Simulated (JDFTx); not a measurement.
Cl: band-structure run

System: Cl (Cmce, 4 atoms in the cell).
Method: Kohn-Sham DFT of a periodic cell, LDA, PseudoDojo-SR-LDA-0.4.1-standard, no spin polarisation (JDFTx 1.7.0 (patched build)).

The structure derives from an entry of the Crystallography Open Database.

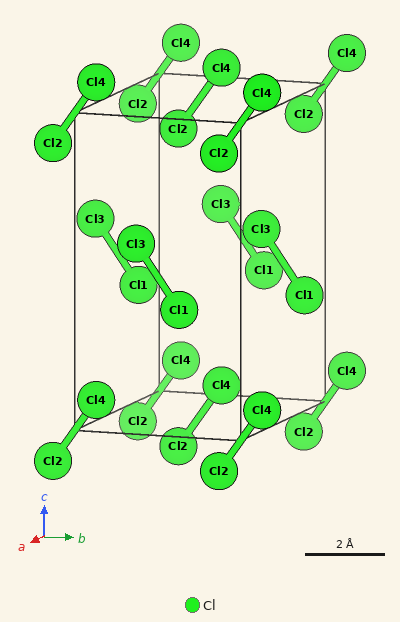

**Figure 1.** The input geometry (ball-and-stick view of the cell 2 times as large as that of the calculation, set on its symmetry axes, seen slightly off an axis; atoms are numbered from 1 in the order of the input). An atom can appear more than once, as a periodic image. Near neighbours in the periodic cell (some may lie outside the picture): Cl has 1 Cl at 2.02 Å.

Input file:
```
lattice \
    5.9431886619     5.9431886619     0.0000000000 \
   -4.2518837804     4.2518837804     0.0000000000 \
    0.0000000000     0.0000000000    15.5146514832
coords-type Lattice
ion Cl     0.3700000000     0.6300000000     0.4000000000 1
ion Cl     0.1300000000     0.8700000000     0.9000000000 1
ion Cl     0.6300000000     0.3700000000     0.6000000000 1
ion Cl     0.8700000000     0.1300000000     0.1000000000 1

ion-species pseudo/Cl.upf
elec-cutoff 28 224
elec-ex-corr lda-PW
elec-smearing Fermi 0.0018374661
elec-n-bands 21
electronic-minimize nIterations 30 energyDiffThreshold 1e-06
davidson-band-ratio 1.3
forces-output-coords Cartesian
include path.kpoints
symmetries none
fix-electron-density run.$VAR

dump-name bands.$VAR
dump End Ecomponents EigStats BandEigs Kpoints Forces
```

File path.kpoints:
```
kpoint +0.0000000000 +0.0000000000 +0.0000000000 0.020000000000
kpoint +0.0629928184 -0.0629928184 +0.0000000000 0.020000000000
kpoint +0.1259856368 -0.1259856368 +0.0000000000 0.020000000000
kpoint +0.1889784552 -0.1889784552 +0.0000000000 0.020000000000
kpoint +0.2519712736 -0.2519712736 +0.0000000000 0.020000000000
kpoint +0.3149640920 -0.3149640920 +0.0000000000 0.020000000000
kpoint +0.3779569104 -0.3779569104 +0.0000000000 0.020000000000
kpoint +0.2519712736 -0.4186379403 +0.0000000000 0.020000000000
kpoint +0.1259856368 -0.4593189701 +0.0000000000 0.020000000000
kpoint +0.0000000000 -0.5000000000 +0.0000000000 0.020000000000
kpoint +0.0000000000 -0.5000000000 -0.2500000000 0.020000000000
kpoint +0.0000000000 -0.5000000000 -0.5000000000 0.020000000000
kpoint +0.1259856368 -0.4593189701 -0.5000000000 0.020000000000
kpoint +0.2519712736 -0.4186379403 -0.5000000000 0.020000000000
kpoint +0.3779569104 -0.3779569104 -0.5000000000 0.020000000000
kpoint +0.3239630661 -0.3239630661 -0.5000000000 0.020000000000
kpoint +0.2699692217 -0.2699692217 -0.5000000000 0.020000000000
kpoint +0.2159753774 -0.2159753774 -0.5000000000 0.020000000000
kpoint +0.1619815330 -0.1619815330 -0.5000000000 0.020000000000
kpoint +0.1079876887 -0.1079876887 -0.5000000000 0.020000000000
kpoint +0.0539938443 -0.0539938443 -0.5000000000 0.020000000000
kpoint +0.0000000000 +0.0000000000 -0.5000000000 0.020000000000
kpoint +0.0000000000 +0.0000000000 -0.2500000000 0.020000000000
kpoint +0.0000000000 +0.0000000000 +0.0000000000 0.020000000000
kpoint -0.0714285714 -0.0714285714 +0.0000000000 0.020000000000
kpoint -0.1428571429 -0.1428571429 +0.0000000000 0.020000000000
kpoint -0.2142857143 -0.2142857143 +0.0000000000 0.020000000000
kpoint -0.2857142857 -0.2857142857 +0.0000000000 0.020000000000
kpoint -0.3571428571 -0.3571428571 +0.0000000000 0.020000000000
kpoint -0.4285714286 -0.4285714286 +0.0000000000 0.020000000000
kpoint -0.5000000000 -0.5000000000 +0.0000000000 0.020000000000
kpoint -0.4389784552 -0.5610215448 +0.0000000000 0.020000000000
kpoint -0.3779569104 -0.6220430896 +0.0000000000 0.020000000000
kpoint -0.3779569104 -0.6220430896 -0.2500000000 0.020000000000
kpoint -0.3779569104 -0.6220430896 -0.5000000000 0.020000000000
kpoint -0.4389784552 -0.5610215448 -0.5000000000 0.020000000000
kpoint -0.5000000000 -0.5000000000 -0.5000000000 0.020000000000
kpoint -0.5000000000 -0.5000000000 -0.3333333333 0.020000000000
kpoint -0.5000000000 -0.5000000000 -0.1666666667 0.020000000000
kpoint -0.5000000000 -0.5000000000 +0.0000000000 0.020000000000
kpoint +0.0000000000 +0.0000000000 -0.5000000000 0.020000000000
kpoint -0.0555555556 -0.0555555556 -0.5000000000 0.020000000000
kpoint -0.1111111111 -0.1111111111 -0.5000000000 0.020000000000
kpoint -0.1666666667 -0.1666666667 -0.5000000000 0.020000000000
kpoint -0.2222222222 -0.2222222222 -0.5000000000 0.020000000000
kpoint -0.2777777778 -0.2777777778 -0.5000000000 0.020000000000
kpoint -0.3333333333 -0.3333333333 -0.5000000000 0.020000000000
kpoint -0.3888888889 -0.3888888889 -0.5000000000 0.020000000000
kpoint -0.4444444444 -0.4444444444 -0.5000000000 0.020000000000
kpoint -0.5000000000 -0.5000000000 -0.5000000000 0.020000000000
```

Launch command:
```bash
jdftx -c 1 -i bands.in -o bands.out
```

Output:
```
*************** JDFTx 1.7.0 (patched build) ***************

Input parsed successfully to the following command list (including defaults):
[... the input with its defaults ...]

---------- Initializing the Grid ----------
R =
[      5.94319      5.94319            0  ]
[     -4.25188      4.25188            0  ]
[            0            0      15.5147  ]
unit cell volume = 784.103
G =
[   0.528604  -0.738871          0  ]
[   0.528604   0.738871         -0  ]
[         -0          0   0.404984  ]
Minimum fftbox size, Smin = [  52  52  108  ]
Chosen fftbox size, S = [  54  54  108  ]

---------- Initializing tighter grid for wavefunction operations ----------
R =
[      5.94319      5.94319            0  ]
[     -4.25188      4.25188            0  ]
[            0            0      15.5147  ]
unit cell volume = 784.103
G =
[   0.528604  -0.738871          0  ]
[   0.528604   0.738871         -0  ]
[         -0          0   0.404984  ]
Minimum fftbox size, Smin = [  36  36  76  ]
Chosen fftbox size, S = [  36  36  80  ]

---------- Exchange Correlation functional ----------
Initalized Slater LDA exchange.
Initalized Perdew-Wang LDA correlation.

---------- Setting up pseudopotentials ----------
Width of ionic core gaussian charges (only for fluid interactions / plotting) set to 0

Reading pseudopotential file 'pseudo/Cl.upf':
  'Cl' pseudopotential, 'SLA  PW   NOGX NOGC' functional
  Generated using ONCVPSP code by D. R. Hamann
  7 valence electrons, 2 orbitals, 6 projectors, 1001 radial grid points, with lMax = 2
    3S    l: 0   occupation:  2.0   eigenvalue: -0.760433
    3P    l: 1   occupation:  5.0   eigenvalue: -0.319777
  Core radius for overlap checks: 1.71 bohrs.

Initialized 1 species with 4 total atoms.

Folded 50 k-points by 1x1x1 to 50 k-points.

---------- Setting up k-points, bands, fillings ----------
No reducable k-points.
Computing the number of bands and number of electrons
Calculating initial fillings.
nElectrons:  28.000000   nBands: 21   nStates: 50

----- Setting up reduced wavefunction bases (one per k-point) -----
average nbasis = 5547.800 , ideal nbasis = 5548.863

---------- Setting up ewald sum ----------
Optimum gaussian width for ewald sums = 2.919831 bohr.
Real space sum over 1183 unit cells with max indices [  6  6  3  ]
Reciprocal space sum over 2541 terms with max indices [  5  5  10  ]

---------- Allocating electronic variables ----------
Reading n from file 'run.n' ... done
Initializing wave functions:  linear combination of atomic orbitals
Note: number of bands (21) exceeds available atomic orbitals (16)

----------- Band structure minimization -------------
Minimization will be done independently for each quantum number.

---- Minimization of quantum number:     0  [ +0.0000000 +0.0000000 +0.0000000 ]  0.040000000 ----
BandDavidson: Iter:   0  Eband: +0.017296908167152
BandDavidson: Iter:   1  Eband: -0.025364360615048  dEband: -4.266127e-02
BandDavidson: Iter:   2  Eband: -0.033904967809428  dEband: -8.540607e-03
BandDavidson: Iter:   3  Eband: -0.036478439654221  dEband: -2.573472e-03
[... 982 lines of inner loops ...]
BandDavidson: Iter:  13  Eband: -0.038759016827075  dEband: -1.688143e-06
BandDavidson: Iter:  14  Eband: -0.038760012747412  dEband: -9.959203e-07
BandDavidson: Converged (dEband<1.000000e-06)
	FillingsUpdate:  mu: +0.052404519  nElectrons: 28.000000

Dumping 'bands.eigStats' ...
	eMin: -0.600332 at state 0 ( [ +0.000000 +0.000000 +0.000000 ] spin 0 )
	HOMO: +0.009263 at state 30 ( [ +0.500000 +0.500000 +0.000000 ] spin 0 )
	mu  : +0.052405
	LUMO: +0.093621 at state 1 ( [ +0.062993 -0.062993 +0.000000 ] spin 0 )
	eMax: +0.398523 at state 5 ( [ +0.314964 -0.314964 +0.000000 ] spin 0 )
	HOMO-LUMO gap: +0.084358
	Optical gap  : +0.086441 at state 1 ( [ +0.062993 -0.062993 +0.000000 ] spin 0 )
Done!
```

Key numbers:

```json
{"quantity": "outcome", "value": "converged"}
{"quantity": "space group (tolerance 0.01 Å)", "value": "Cmce (64)"}
{"quantity": "electrons treated", "value": "28"}
{"quantity": "gap on the band path", "value": "2.30 eV"}
{"quantity": "hardware", "value": "1 thread of Intel Xeon @ 2.90GHz (Ice Lake), 192 GiB of memory available, shared host"}
{"quantity": "wall time", "value": "95 s"}
{"quantity": "peak memory", "value": "0.17 GiB"}
```
